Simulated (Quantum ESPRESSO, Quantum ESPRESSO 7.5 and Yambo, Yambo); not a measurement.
## Cu3N (Pm-3m): a GW run with a negative gap

Aim: the G0W0 gap of Cu3N (Pm-3m).

Main program and level: Quantum ESPRESSO 7.5 and Yambo 5.3.0; PBE and many-body steps on it, plane waves.

The database entry behind the starting cell differs from later determinations by our own check (0.1 to 0.3 % short, probably kX units), so it need not match the best structure at ambient conditions.

In doubt: a PseudoDojo file used here is known to give poor structures and forces, which bears on pressures, cells, forces and phonons.

**1. The starting structure**

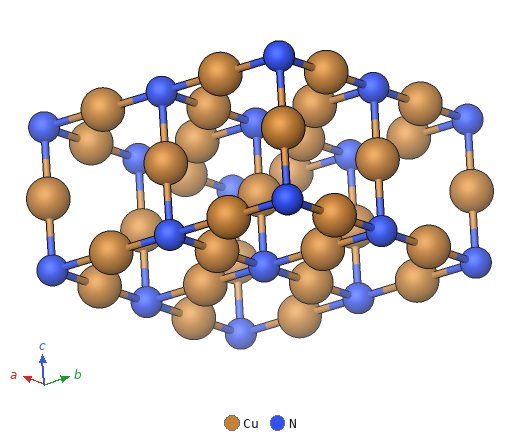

The cell as given, from a free direction (copper orange, nitrogen blue). 2×2×1 cells are drawn. Some periodic images of atoms are drawn too.

The cell and positions come from the Crystallography Open Database and are kept as given unless a step says otherwise.

**2. Ground state**

This step: Quantum ESPRESSO 7.5; DFT, PBE, plane waves, norm-conserving pseudopotentials.

The ground-state density comes first.

The input, pw.in:

```
&control
  calculation = 'scf'
  prefix = 'x'
  outdir = 'o'
  pseudo_dir = 'pseudo'
/
&system
  ibrav = 0
  nat = 4
  ntyp = 2
  ecutwfc = 84.0
  nbnd = 37
  force_symmorphic = .true.
/
&electrons
  conv_thr = 1e-10
  electron_maxstep = 80
  mixing_beta = 0.5
/
ATOMIC_SPECIES
  Cu 63.546 Cu.upf
  N 14.007 N.upf
CELL_PARAMETERS angstrom
  3.8070000000 0.0000000000 0.0000000000
  0.0000000000 3.8070000000 0.0000000000
  0.0000000000 0.0000000000 3.8070000000
ATOMIC_POSITIONS crystal
  Cu 0.5000000000 0.0000000000 0.0000000000
  Cu 0.0000000000 0.5000000000 0.0000000000
  Cu 0.0000000000 0.0000000000 0.5000000000
  N 0.0000000000 0.0000000000 0.0000000000
K_POINTS automatic
  6 6 6 0 0 0
```

Launch:

```sh
$ OMP_NUM_THREADS=1 mpirun -n 4 pw.x -nk 4 -in pw.in > pw.out
```

The log of the run:

```text
Program PWSCF v.7.5 starts

     This program is part of the open-source Quantum ESPRESSO suite
     for quantum simulation of materials; please cite
         "P. Giannozzi et al., J. Phys.:Condens. Matter 21 395502 (2009);
         "P. Giannozzi et al., J. Phys.:Condens. Matter 29 465901 (2017);
         "P. Giannozzi et al., J. Chem. Phys. 152 154105 (2020);
     in publications or presentations arising from this work. More details at
     Message from routine setup:
[...]
The total energy is the sum of the following terms:
     one-electron contribution =    -836.13914202 Ry
     hartree contribution      =     443.85284221 Ry
     xc contribution           =    -146.05522378 Ry
     ewald contribution        =    -619.96559687 Ry

     convergence has been achieved in  13 iterations

     XML data file, charge density, pseudopotentials, collected wavefunctions

=------------------------------------------------------------------------------=
   JOB DONE.
=------------------------------------------------------------------------------=
[key lines of the parts left out:]
!    total energy              =   -1158.30712046 Ry
```

Wall time 20 s (4 MPI ranks of Arm Neoverse V1, shared host); peak memory 0.36 GiB; 81 s of CPU time.

This step gave:

```yaml
total_energy: -15759.5712 eV
gap: 0.1586 eV
k_of_the_valence_top: -0.5, -0.5, -0.5
k_of_the_conduction_bottom: 0, -0.5, -0.5
least_direct_gap: 0.6828 eV
```

The gap is indirect, with the least direct gap 0.52 eV higher.

**3. Bands along the symmetry lines**

The cheap functional maps the bands first; the places of the edges decide which points the dearer methods must see.

The input, pw.in:

```
&control
  calculation = 'bands'
  prefix = 'x'
  outdir = 'o'
  pseudo_dir = 'pseudo'
/
&system
  ibrav = 0
  nat = 4
  ntyp = 2
  ecutwfc = 84.0
  nbnd = 37
  force_symmorphic = .true.
/
&electrons
  conv_thr = 1e-9
  electron_maxstep = 80
  diago_full_acc = .true.
  diago_thr_init = 5e-6
/
ATOMIC_SPECIES
  Cu 63.546 Cu.upf
  N 14.007 N.upf
CELL_PARAMETERS angstrom
  3.8070000000 0.0000000000 0.0000000000
  0.0000000000 3.8070000000 0.0000000000
  0.0000000000 0.0000000000 3.8070000000
ATOMIC_POSITIONS crystal
  Cu 0.5000000000 0.0000000000 0.0000000000
  Cu 0.0000000000 0.5000000000 0.0000000000
  Cu 0.0000000000 0.0000000000 0.5000000000
  N 0.0000000000 0.0000000000 0.0000000000
K_POINTS crystal
  50
  0.00000000 0.00000000 0.00000000 1
  0.00000000 0.06250000 0.00000000 1
  0.00000000 0.12500000 0.00000000 1
  0.00000000 0.18750000 0.00000000 1
  0.00000000 0.25000000 0.00000000 1
  0.00000000 0.31250000 0.00000000 1
  0.00000000 0.37500000 0.00000000 1
  0.00000000 0.43750000 0.00000000 1
  0.00000000 0.50000000 0.00000000 1
  0.06250000 0.50000000 0.00000000 1
  0.12500000 0.50000000 0.00000000 1
  0.18750000 0.50000000 0.00000000 1
  0.25000000 0.50000000 0.00000000 1
  0.31250000 0.50000000 0.00000000 1
  0.37500000 0.50000000 0.00000000 1
  0.43750000 0.50000000 0.00000000 1
  0.50000000 0.50000000 0.00000000 1
  0.43750000 0.43750000 0.00000000 1
  0.37500000 0.37500000 0.00000000 1
  0.31250000 0.31250000 0.00000000 1
  0.25000000 0.25000000 0.00000000 1
  0.18750000 0.18750000 0.00000000 1
  0.12500000 0.12500000 0.00000000 1
  0.06250000 0.06250000 0.00000000 1
  0.00000000 0.00000000 0.00000000 1
  0.06250000 0.06250000 0.06250000 1
  0.12500000 0.12500000 0.12500000 1
  0.18750000 0.18750000 0.18750000 1
  0.25000000 0.25000000 0.25000000 1
  0.31250000 0.31250000 0.31250000 1
  0.37500000 0.37500000 0.37500000 1
  0.43750000 0.43750000 0.43750000 1
  0.50000000 0.50000000 0.50000000 1
  0.43750000 0.50000000 0.43750000 1
  0.37500000 0.50000000 0.37500000 1
  0.31250000 0.50000000 0.31250000 1
  0.25000000 0.50000000 0.25000000 1
  0.18750000 0.50000000 0.18750000 1
  0.12500000 0.50000000 0.12500000 1
  0.06250000 0.50000000 0.06250000 1
  0.00000000 0.50000000 0.00000000 1
  0.50000000 0.50000000 0.50000000 1
  0.50000000 0.50000000 0.43750000 1
  0.50000000 0.50000000 0.37500000 1
  0.50000000 0.50000000 0.31250000 1
  0.50000000 0.50000000 0.25000000 1
  0.50000000 0.50000000 0.18750000 1
  0.50000000 0.50000000 0.12500000 1
  0.50000000 0.50000000 0.06250000 1
  0.50000000 0.50000000 0.00000000 1
```

The log of the run:

```text
[banner, memory and clock lines left out]
Program PWSCF v.7.5 starts

     Atomic positions and unit cell read from directory:
     o/x.save/

     Message from routine setup:
     using ibrav=0 with symmetry is DISCOURAGED, use correct ibrav instead

     G-vector sticks info

     bravais-lattice index     =            0
     lattice parameter (alat)  =       7.1942  a.u.
     unit-cell volume          =     372.3447 (a.u.)^3
     number of atoms/cell      =            4
     number of atomic types    =            2
     number of electrons       =        62.00
[...]
k = 0.5000 0.5000 0.0625 (  4804 PWs)   bands (ev):

  -100.8970-100.8970-100.8970 -58.5488 -58.5268 -58.5089 -58.2273 -58.2140
[...]
15.3273  16.3383  16.3383  19.8095  19.8095

          k = 0.5000 0.5000 0.0000 (  4812 PWs)   bands (ev):

  -100.8970-100.8970-100.8970 -58.5475 -58.5282 -58.5089 -58.2274 -58.2108
[...]
8.5110   8.5110   8.6803   8.6803   8.7296   8.8138   8.8537   8.8537
     9.2571   9.2992   9.3017   9.6329  10.6498  10.6498  10.9993  11.8576
    15.1861  16.4776  16.4776  19.8555  19.8555

     XML data file, pseudopotentials, collected wavefunctions
```

It took 9.2 s on 4 MPI ranks; peak memory 0.28 GiB.

This step gave:

| Quantity | Value |
| --- | --- |
| gap | 0.1586 eV |
| k of the valence top | 0.5, 0.5, 0.5 |
| k of the conduction bottom | 0.5, 0.5, 0 |
| least direct gap | 0.6786 eV |

The gap is 0.159 eV, as in the run before at this level.

**4. G0W0**

This step: Yambo 5.3.0; G0W0 on PBE, plane waves, norm-conserving pseudopotentials.

Now the one-shot GW correction: screening in the RPA, then the self-energy of the levels asked for.

The input, gw1.in:

```
HF_and_locXC
gw0
dyson
ppa
em1d
rim_cut
RandQpts= 1000000
RandGvec= 1 RL
EXXRLvcs= 84 Ry
VXCRLvcs= 336 Ry
Chimod= "HARTREE"
% BndsRnXp
 1 | 112 |
%
NGsBlkXp= 9 Ry
% LongDrXp
 1 | 1 | 1 |
%
% GbndRnge
 1 | 112 |
%
DysSolver= "n"
ExtendOut
PPAPntXp= 27.21138 eV
% QPkrange
 1 | 10 | 22 | 37 |
%
```

Launch:

```sh
$ OMP_NUM_THREADS=1 mpirun -n 4 yambo -F gw1.in -J gw1 -C gw1 > gw1.log
```

The log of the run:

```text
 Yambo, version 5.3.0

 [02] CORE Variables Setup
 =========================

  [... cell, symmetries and grids as in the set-up ...]

  [02.05] Energies & Occupations
  ==============================

  [X] === General ===
  [X] Electronic Temperature                        :  0.000000  0.000000 [eV K]
  [X] Bosonic    Temperature                        :  0.000000  0.000000 [eV K]
  [X] Finite Temperature mode                       : no
  [X] El. density                                   :  0.11237E+25 [cm-3]
  [X] Fermi Level                                   :  11.69899 [eV]

  [X] === Gaps and Widths ===
  [X] Conduction Band Min                           :  0.158568 [eV]
  [X] Valence Band Max                              :  0.000000 [eV]
  [X] Filled Bands                                  :  31
  [X] Empty Bands                                   :   32  112
  [X] Direct Gap                                    :  0.682450 [eV]
  [X] Direct Gap localized at k                     :   9
  [X] Indirect Gap                                  :  0.158568 [eV]
  [X] Indirect Gap between kpts                     :  10   6
  [X] Last valence band width                       :  1.706758 [eV]
  [X] 1st conduction band width                     :  2.337703 [eV]

 [03] Transferred momenta grid and indexing
 ==========================================

 IBZ Q-points                                      :  10
 BZ  Q-points                                      :   64

 K/Q-points units:
 rlu = crystal or reduced units; cc = cartesian coordinates; iku = interal k-units

 Q [ 1]         [rlu]:  0.000000  0.000000  0.000000
 Q [ 2]         [rlu]:  0.000000  0.000000  0.250000
 Q [ 3]         [rlu]:  0.000000  0.000000 -0.500000
[...]
Q [ 8]         [rlu]:  0.250000  0.250000 -0.500000
 Q [ 9]         [rlu]:  0.250000 -0.500000 -0.500000
 Q [10]         [rlu]: -0.500000 -0.500000 -0.500000

 [04] Coloumb potential Random Integration (RIM)
 ===============================================

  [04.01] RIM initialization
  ==========================

  * Diagonal components only detected *

  8 x (sBL volume)        :  0.083273 [a.u.]
  sBZ random points       :  1000000
  Points outside the sBZ  :   7992674
  RL volume               :  0.666184 [a.u.]
  Integrated volume       :  0.666795 [a.u.]

  [04.02] RIM integrals
  =====================

  Gamma point sphere radius             :  0.079211 [a.u.]
  Points outside the sphere             :   799758
  [Int_sBZ(q=0) 1/q^2]*(Vol_sBZ)^(-1/3) =:  7.677921
                                 should be <:  7.795600

  Summary of Coulomb integrals for non-metallic bands |Q|[au] RIM/Bare

  Q [1] 0.100000E-4 0.984904 * Q [2] 0.218342 1.050352
  Q [4] 0.308783 1.048056 * Q [7] 0.378180 1.034451
  Q [3] 0.436685 1.019613 * Q [5] 0.488229 1.017752
  Q [8] 0.534828 1.015471 * Q [6] 0.617566 1.012155
[...]
[xc] LIBXC used to calculate xc functional
  PP Number of Atomic Species                      :  2
  NLCC RL compoments                               :   38641
  PP Number of Atomic Species                      :  2
  NLCC RL compoments                               :   38641

 [xc] E_xc :  -55.53037 [Ha]
      E_xc :  -111.0607 [Ry]

  Local XC kind (lXC) : Perdew, Burke & Ernzerhof(X)+Perdew, Burke & Ernzerhof(C)
  Non-Local XC kind (nlXC) : Hartree-Fock

  Corrections @ K [1] :  [eV]
 <22|nlXC|22> = -35.63761  0.17635E-17 <22|lXC|22> = -27.35032  0.18882E-15
 <23|nlXC|23> = -38.48801  0.19822E-17 <23|lXC|23> = -31.80758 -0.56645E-15
 <24|nlXC|24> = -38.48801 -0.11287E-17 <24|lXC|24> = -31.80758 -0.94408E-16
[...]
Corrections @ K [2] :  [eV]
[...]
Corrections @ K [3] :  [eV]
[...]
Corrections @ K [4] :  [eV]
[...]
Corrections @ K [5] :  [eV]
[...]
[... 4 further k-points ...]
  Corrections @ K [10] :  [eV]
[...]
<36|nlXC|36> = -11.04053 -0.42196E-18 <36|lXC|36> = -18.29588  0.000000
 <37|nlXC|37> = -11.04052 -0.17164E-17 <37|lXC|37> = -18.29587  0.23602E-16

  [07.01] Hartree-Fock occupations report
  =======================================

  [Hartree-Fock] === General ===
  [Hartree-Fock] Electronic Temperature             :  0.000000  0.000000 [eV K]
  [Hartree-Fock] Bosonic    Temperature             :  0.000000  0.000000 [eV K]
  [Hartree-Fock] Finite Temperature mode            : no
  [Hartree-Fock] El. density                        :  0.11237E+25 [cm-3]
  [Hartree-Fock] Fermi Level                        :  11.69899 [eV]

  [Hartree-Fock] === Gaps and Widths ===
  [Hartree-Fock] Conduction Band Min                :  1.861228 [eV]
  [Hartree-Fock] Valence Band Max                   : -5.039032 [eV]
  [Hartree-Fock] Filled Bands                       :  31
  [Hartree-Fock] Empty Bands                        :   32  112
  [Hartree-Fock] Direct Gap                         :  8.490758 [eV]
  [Hartree-Fock] Direct Gap localized at k          :   9
  [Hartree-Fock] Indirect Gap                       :  6.900260 [eV]
  [Hartree-Fock] Indirect Gap between kpts          :  10   6
  [Hartree-Fock] Last valence band width            :  5.065376 [eV]
  [Hartree-Fock] 1st conduction band width          :  3.930547 [eV]

 [08] Dyson equation: Newton solver
 ==================================

  [08.01] G0W0 (W PPA)
  ====================

  [  GW  ] Bands range     :    1  112
  [GW/PPA] G damping       :  0.100000 [eV]

  QP @ state[ 1 ] K range:   1  10
  QP @ state[ 1 ] b range:   22   37

   Sc/G bands                                       :    1  112
   Sc/G damping                                     :  0.100000 ev
   Sc bands terminator                              : no
   Sx RL components                                 :   5041

   QP @ state[ 1 ] K range                          :   1  10
   QP @ state[ 1 ] b range                          :   22   37
   GF energies kind                                 : Perdew, Burke & Ernzerhof(X)+Perdew, Burke & Ernzerhof(C)
   GF WF`s kind                                     : Perdew, Burke & Ernzerhof(X)+Perdew, Burke & Ernzerhof(C)
   Xs energies kind                                 : Perdew, Burke & Ernzerhof(X)+Perdew, Burke & Ernzerhof(C)
   Xs WF`s kind                                     : Perdew, Burke & Ernzerhof(X)+Perdew, Burke & Ernzerhof(C)

 [11] Game Over & Game summary
```

The G0W0 gap on the mesh is -0.126 eV.

**5. The gaps**

```tsv
run	starting gap (eV)	gap (eV)
G0W0	0.159	-0.126
```

**6. Outcome**

| Quantity | Value |
| --- | --- |
| outcome | negative gap, no value to quote |
| settings | 4×4×4 mesh, 112 bands, screening to 122.5 eV |

The lowest empty level came out 0.13 eV under the highest filled one. A one-shot correction keeps the start's filling, so a negative gap says that the order of the edge states has changed or that the run is at fault; it is no gap of the crystal. No run here shows the cause. The 4×4×4 mesh is coarse for this cell, which bears on the long-range parts of exchange and screening. A d shell, filled or nearly so, lies near the gap. One-shot GW converges very slowly in bands there, not always from below, and on a semilocal start the gap tends to come out low; starts rich in exact exchange can overshoot instead.

[Paths, hosts, dates, memory and timing lines, banners, echoed tables and standing remarks are left out of the program output.]

[Logs are printed without paths, hosts, clocks, repeated set-up lines and the standing remarks that a program may print on its own settings, such as how far it seeks lower states.]

[Runs of the session that timed out or met a known fault of the program may be left out.]

[Hosts, paths, dates, database ids (printed as entryN), source tags and the programs' standing remarks are cut or masked in the printed files.]
